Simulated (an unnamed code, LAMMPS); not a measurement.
# Site preference of As in place of Si in amorphous 86SiO2-14Al2O3 (mol %) (92 atoms): runs compared

At which site of amorphous 86SiO2-14Al2O3 (mol %) (92 atoms) does As in place of Si cost least, and what about the site decides it?

Computed with the unnamed code: Kohn-Sham DFT, PBE, PAW (set soft_2), plane waves.

In doubt: warnings of the run leave room for a lower electronic state (in some of the runs), so energies may not be the lowest and differences between runs may mislead.

**1. The cell as built**

The cell holds 92 atoms: 24 Si, 8 Al and 60 O. Its edges and angles: a = 10.943 Å, b = 10.943 Å, c = 10.943 Å, α = 90.0°, β = 90.0°, γ = 90.0°. 92 atoms (24 Si, 8 Al, 60 O) placed at random at 2.34 g/cm³, melted at 5000 K for 10 ps at fixed volume with the Morse and Coulomb pair potential with partial charges (Pedone, Malavasi, Menziani, Cormack and Segre, J. Phys. Chem. B 110, 11780 (2006)). Quenched from 5000 K to 300 K at 50 K/ps and fixed volume, held 5 ps, then minimised at fixed cell.

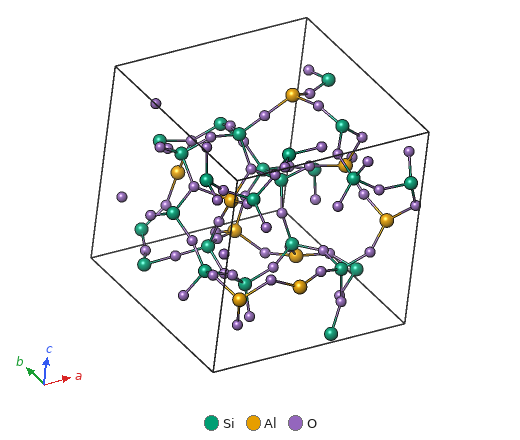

The cell as built. Bonds to atoms that aren't drawn are left out. Some periodic images of atoms are drawn too.

Limits known from the start: The quench rate of 50 K/ps far exceeds what a furnace or splat quench reaches, so expect more defects and frozen-in strain than in a real sample. The network of bonds at the start is that of the classical potential that made the cell, and needn't be the one that DFT or experiment would give. The Brillouin zone is sampled at Γ only, in a cell whose shortest periodic width is 11 Å.

**2. The reference run**

The reference is a single point at the end of the relaxation.

Every defect cell starts from the geometry of this run and is relaxed in the fixed cell.

Its input, with most atom lines left out:

```yaml
crystal:
  lattice:
    - [10.9431, 0.0, 0.0]
    - [0.0, 10.9431, 0.0]
    - [0.0, 0.0, 10.9431]
  atoms:
    - { symbol: Si, position: [0.95407, 0.02054, 0.73867] }
    - { symbol: Si, position: [0.95086, 0.35344, 0.07793] }
    - { symbol: Si, position: [0.46707, 0.66243, 0.72191] }
    - { symbol: Si, position: [0.37592, 0.15068, 0.9559] }
    - { symbol: Si, position: [0.69091, 0.07903, 0.79493] }
    - { symbol: Si, position: [0.09466, 0.29579, 0.3224] }
    - { symbol: Si, position: [0.69337, 0.10353, 0.30701] }
    [... atom lines 8 to 92 left out ...]
kpoints:
  mp_grid: { grid: [1, 1, 1] }
hamiltonian:
  xc: pbe
scf:
  occupations: { method: fermi_dirac, width: 0.025 }
output:
  forces: true
  stress: true
  populations: true
  dos:
    method: { smearing: { sigma: 0.08 } }
    de: 0.1
    projected: { site_lists: { Al: [Al], O: [O], Si: [Si] } }
  eigenvalues: true
  write_density: true
  write_potential: true
  volumetric_format: npy
```

```
free energy per atom   : -583.7643 eV/atom
r.m.s. force component : 0.00357 eV/Å
pressure               : -1.564 GPa
```

Filled and empty levels are parted by 3.99 eV (at Γ alone); a semilocal functional tends to put such gaps too low. In a disordered cell it changes from sample to sample, and tail or defect levels can set it.

**3. The runs**

Each row is one run, on 4 threads of Intel Xeon at 2.50GHz (Skylake/Cascade Lake), shared host. The free energy is the program's total, comparable only between runs with the same functional, potentials and atoms.

```tsv
run	atoms	outcome	ionic steps, all passes	free energy (eV)	time	host memory (GiB)
Single point at the start	92	converged	-	-53703.149	84 s	1.5
Relaxation	92	converged	7	-53706.316	6.4 min	1.5
Single point at the relaxed geometry	92	converged	-	-53706.316	1.9 min	1.6
As on a site of Si, site Si2	92	converged	12	-57920.604	28 min	2.6
As on a site of Si, site Si19	92	converged	16	-57920.612	34 min	2.6
As on a site of Si, site Si6	92	converged	15	-57920.826	15 min	2.6
As on a site of Si, site Si4	92	converged	12	-57920.644	13 min	2.6
As on a site of Si, site Si22	92	converged	12	-57920.660	12 min	2.6
As on a site of Si, site Si16	92	converged	12	-57920.744	11 min	2.6
As on a site of Si, site Si14	92	converged	15	-57921.071	12 min	2.6
As on a site of Si, site Si11	92	converged	14	-57920.606	13 min	2.6
```

In some runs the program notes that the exchange-correlation potential is rough where the density is thin and starting moments were not kept. Further notices: earlier solves read negative; negative dielectric reading.

The surroundings of site Si14, the cheapest one, after relaxation, nearest first, numbered as they follow in the input and with coordinates relative to it.

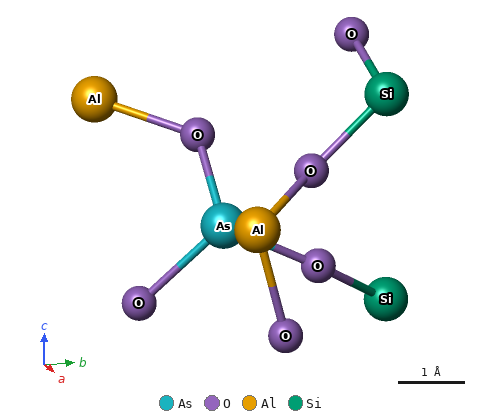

The atoms of the table, within 3.3 Å (arrows a, b, c point along x, y, z); some may hide others.

```tsv
atom	x	y	z	distance (Å)	bonds	moment (μB)
As14	0.08	-0.23	-0.17	0.30	3	0.09
O82	-1.17	-0.31	1.00	1.57	2	0.11
O84	-0.11	1.31	-0.91	1.60	2	0.04
O74	-0.47	-1.41	-1.42	2.06	2	0.16
O46	1.84	0.70	0.98	2.19	2	0.13
Al32	-2.27	-1.65	1.40	3.13	4	0.00
Al27	3.09	-0.48	0.37	3.15	4	0.00
Si24	-0.89	2.57	-1.64	3.18	4	0.00
O55	2.92	0.01	-1.33	3.21	2	0.03
O85	0.21	1.75	2.72	3.24	2	0.00
Si12	1.67	1.92	2.07	3.28	4	0.00
```

The column of bonds counts only the pairs O-Si within 2.12 Å, O-Al within 2.33 Å, O-As within 2.08 Å; other neighbours, such as metal atoms beside each other in a compound, aren't counted, and periodic images can show an atom twice.

**4. The sites compared**

All these cells hold the same atoms, so their energies can be compared with no chemical potential.

```tsv
site	neighbours	mean distance (Å)	atoms within 6 Å	energy over the best site (eV)	before relaxation (eV)	gain on relaxing (eV)	moment (μB)
Si14	O4	1.65	65	0.00	0.22	2.89	1.0
Si6	O4	1.64	68	0.24	0.55	2.96	1.0
Si16	O4	1.66	58	0.33	0.15	2.49	1.0
Si22	O4	1.65	60	0.41	0.29	2.54	1.0
Si4	O4	1.63	59	0.43	0.25	2.49	1.0
Si19	O4	1.65	61	0.46	0.00	2.20	1.0
Si11	O4	1.63	66	0.46	0.24	2.44	-1.0
Si2	O4	1.64	65	0.47	0.23	2.43	1.0
```

Neighbours are those of the relaxed host within 2.12 Å (O-Si); other pairs aren't counted.

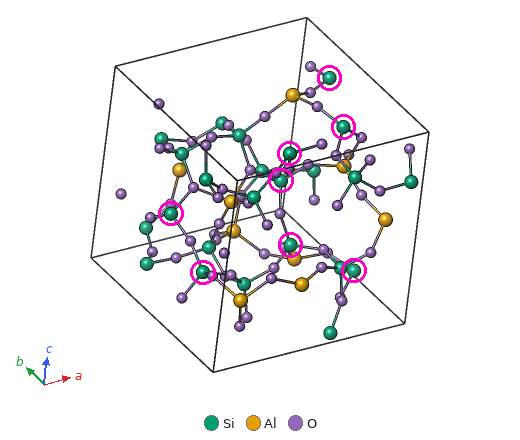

The relaxed cell with the tried sites ringed. Bonds to atoms that aren't drawn are left out. Some periodic images of atoms are drawn too.

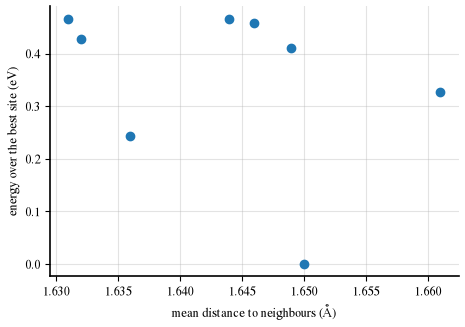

Site energy against the site's surroundings.

**5. What came out**

The cheapest site is Si14 (4 neighbours, O4); the dearest, Si2 (4 neighbours, O4), costs 0.47 eV more. Over 8 sites the energy shows no clear trend with the mean distance to neighbours. Relaxation changes the order: the best site before relaxing was Si19.

Caveats: Defects are neutral and interact with their images. The reference ran with fermi-dirac smearing of 0.025 eV, but 8 of the 8 defect cells with fermi-dirac smearing of 0.025 eV, spin polarised. In a disordered cell the relaxation can also rearrange atoms far from the site. In the spin-polarised runs the search for a state of lower energy was switched off. Only 8 of the 24 Si sites were tried; unless symmetry makes the others alike to these, a cheaper one may exist. A local or semilocal functional tends to spread out the unpaired spin of such defects. The pressure of -1.6 GPa shows the cell to be stretched for this functional.

The DFT runs together took 2.5 h of wall time.

[Logs are printed without paths, hosts, clocks, repeated set-up lines and the standing remarks that a program may print on its own settings, such as how far it seeks lower states.]

[Hosts, paths, dates, database ids (printed as entryN), source tags and the programs' standing remarks are cut or masked in the printed files.]
